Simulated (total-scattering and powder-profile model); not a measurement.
# NaF: G(r) from the crystal structure

Villiaumite (NaF) (space group Fm3̄m, No. 225); a = 4.640 Å. G(r) = 4πr(ρ(r) − ρ₀) was simulated for neutrons from the atoms' positions and thermal motion, cut at Q = 25 Å⁻¹ as a measurement would be.

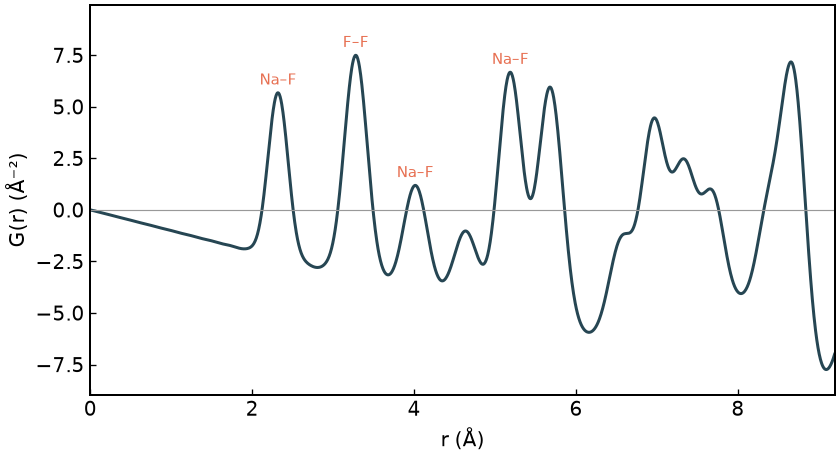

Na–F pairs make the first peak, at 2.32 Å. In the structure Na has six F neighbours at 2.32 Å. Next come F–F pairs at 3.28 Å and Na–Na pairs at 3.28 Å. Below the first distance there are no pairs, so G(r) falls along −4πρ₀r, here with ρ₀ = 0.080 atoms/Å³.
